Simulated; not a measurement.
Geometry relaxation of HBr

- system: HBr
- method: RKS PBE0-D4/def2-TZVP

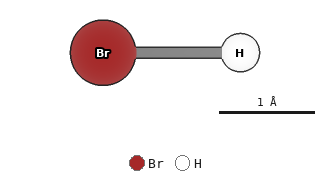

*The structure as given in the input (ball-and-stick view, seen at a tilt).*

Bond lengths as drawn: Br–H 1.45 Å.

Input file
```yaml
crystal:
  periodic: [false, false, false]
  atoms:
    - {symbol: Br, position_ang: [0.180484, -3.224275, -0.574704]}
    - {symbol: H, position_ang: [-0.462521, -1.972421, -0.223504]}
basis:
  gaussian: {orbitals: def2-TZVP}
hamiltonian: {xc: pbe0, dispersion: d4}
relax: {f_tol: 0.005, max_steps: 200}
```

Launched with:
```bash
dft run in.yaml --threads 4 --pin off --events-out ev --progress --plain --max-ram 9574MiB
```

What the program printed
```
Functional definition: PBE0
  name "PBE0"
  cite "Adamo & Barone, J. Chem. Phys. 110, 6158 (1999) doi:10.1063/1.478522"
  cite "Perdew, Burke & Ernzerhof, Phys. Rev. Lett. 77, 3865 (1996) doi:10.1103/PhysRevLett.77.3865"
  parent pbe
  parameter a = 0.25
  parameter kappa = 0.804
  parameter beta = 0.06672455060314922
  exchange = (1 - a)*pbe_x(kappa = kappa, mu = beta*pi^2/3) + a*exact_x
  correlation = pbe_c(beta = beta)
457 factors; their error is unknown
mean field evaluation 1: about -70054.0151 eV, gradient 6.5e0 eV
mean field evaluation 2: about -70054.0790 eV, gradient 3.8e0 eV
mean field evaluation 4: about -70054.1220 eV, gradient 6.8e-2 eV
mean field evaluation 8: about -70054.5617 eV, gradient 1.9e-3 eV
mean field -70054.56166103 eV, -2574.4576563554 hartree, gradient 1.0e-5 eV, S^2 0.000000; 0 other end points of the search recorded, 0 dependent functions left out
the calculation of the forces begins
reference -70054.56167833 eV, -2574.4576569913 hartree; 18, 18 occupied and 36, 36 virtual orbitals, 457 factors
relax step   1: F+E_penalty+E_count = -70054.56719021 eV  Δ(F+E_penalty+E_count) = +0.000e0 eV  max|allowed force component| = 6.246e-1 eV/Å  Δτ_max = 0.0000 Å  (24 SCF iters, accepted)
these checks for a lower state are left out or cut short: starts, cluster_reference, orbital_swaps, neighbouring_geometries, increment
457 factors; their error is unknown
mean field evaluation 16: about -70054.1320 eV, gradient 2.3e-3 eV
mean field -70054.57254117 eV, -2574.4580561932 hartree, gradient 9.3e-6 eV, S^2 0.000000; 0 other end points of the search recorded, 0 dependent functions left out
the calculation of the forces begins
reference -70054.57255845 eV, -2574.4580568283 hartree; 18, 18 occupied and 36, 36 virtual orbitals, 457 factors
relax step   2: F+E_penalty+E_count = -70054.57806192 eV  Δ(F+E_penalty+E_count) = -1.087e-2 eV  max|allowed force component| = 9.572e-2 eV/Å  Δτ_max = 0.0128 Å  (29 SCF iters, accepted)
these checks for a lower state are left out or cut short: starts, cluster_reference, orbital_swaps, neighbouring_geometries, increment
457 factors; their error is unknown
mean field -70054.57275280 eV, -2574.4580639704 hartree, gradient 9.1e-6 eV, S^2 0.000000; 0 other end points of the search recorded, 0 dependent functions left out
the calculation of the forces begins
reference -70054.57277007 eV, -2574.4580646052 hartree; 18, 18 occupied and 36, 36 virtual orbitals, 457 factors
relax step   3: F+E_penalty+E_count = -70054.57827161 eV  Δ(F+E_penalty+E_count) = -2.097e-4 eV  max|allowed force component| = 3.413e-2 eV/Å  Δτ_max = 0.0029 Å  (29 SCF iters, accepted)
these checks for a lower state are left out or cut short: starts, cluster_reference, orbital_swaps, neighbouring_geometries, increment
457 factors; their error is unknown
mean field evaluation 32: about -70054.1322 eV, gradient 1.4e-4 eV
mean field -70054.57278184 eV, -2574.4580650376 hartree, gradient 9.1e-6 eV, S^2 0.000000; 0 other end points of the search recorded, 0 dependent functions left out
the calculation of the forces begins
reference -70054.57279911 eV, -2574.4580656725 hartree; 18, 18 occupied and 36, 36 virtual orbitals, 457 factors
relax step   4: F+E_penalty+E_count = -70054.57830121 eV  Δ(F+E_penalty+E_count) = -2.959e-5 eV  max|allowed force component| = 3.251e-3 eV/Å  Δτ_max = 0.0008 Å  (29 SCF iters, accepted)
```

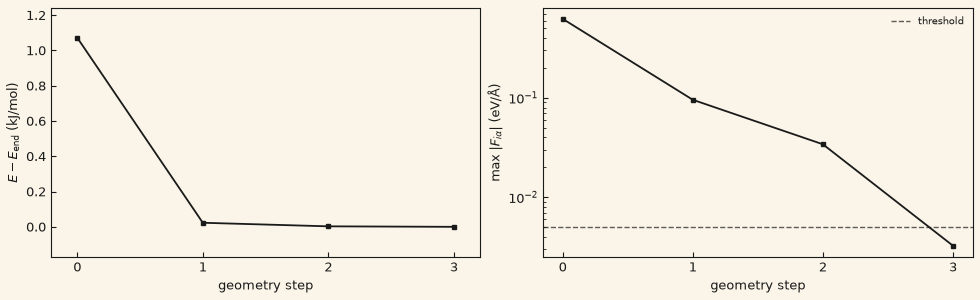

*Progress of the relaxation, step by step (the first geometry is step 0 here and step 1 in the log).*

The largest moves after the best rigid fit, 0.015 Å, are those of Br1 and H2. Largest moves by element: H 0.015 Å, Br 0.015 Å. Among the contacts that change: Br1–H2 1.450 → 1.421 Å. The energy falls by 1.07 kJ/mol in 3 geometry steps. Largest force component: 0.62 eV/Å at the start, 0.0033 eV/Å at the end. (Atoms are counted from 1 in the order of the input.)

```
457 factors; their error is unknown
mean field -70054.57278184 eV, -2574.4580650376 hartree, gradient 9.1e-6 eV, S^2 0.000000; 1 other end points of the search recorded, 0 dependent functions left out
the calculation of the forces begins
reference -70054.57279911 eV, -2574.4580656725 hartree; 18, 18 occupied and 36, 36 virtual orbitals, 457 factors
Total energy: -70054.57831848 eV, -2574.4582685056 hartree
Atom 0 at     0.173878    -3.211415    -0.571096 Å, force    -0.001670     0.003251     0.000912 eV/Å
Atom 1 at    -0.455915    -1.985281    -0.227112 Å, force     0.001670    -0.003251    -0.000912 eV/Å
Dipole moment:    -0.087931     0.171192     0.048027 e Å
```

Trajectory as extended XYZ (Å, eV, eV/Å), 4 frames, from step=1 to step=4
```
2
Properties=species:S:1:pos:R:3:forces:R:3 step=1 energy=-70054.56719
Br    0.1805   -3.2243   -0.5747   -0.3208   0.6246   0.1752
H    -0.4625   -1.9724   -0.2235    0.3208  -0.6246  -0.1752
2
Properties=species:S:1:pos:R:3:forces:R:3 step=2 energy=-70054.57806
Br    0.1748   -3.2132   -0.5716   -0.0492   0.0957   0.0269
H    -0.4568   -1.9835   -0.2266    0.0492  -0.0957  -0.0269
2
Properties=species:S:1:pos:R:3:forces:R:3 step=3 energy=-70054.57827
Br    0.1735   -3.2107   -0.5709    0.0175  -0.0341  -0.0096
H    -0.4555   -1.9860   -0.2273   -0.0175   0.0341   0.0096
2
Properties=species:S:1:pos:R:3:forces:R:3 step=4 energy=-70054.57830
Br    0.1739   -3.2114   -0.5711   -0.0017   0.0033   0.0009
H    -0.4559   -1.9853   -0.2271    0.0017  -0.0033  -0.0009
```

Key numbers

- outcome: converged
- total energy: −70054.5783 eV
- mean-field energy: −70054.5728 eV
- dispersion energy: −0.0055 eV
- SCF solution under orbital rotations: stable
- largest force (length of the vector) at the end: 0.004 eV/Å
- dipole moment: 0.95 D
- hardware: 4 threads of Arm Neoverse V1, 23 GiB of memory available, shared host
- wall time: 1.2 s (CPU time 3.6 s)
- peak memory: 0.45 GiB
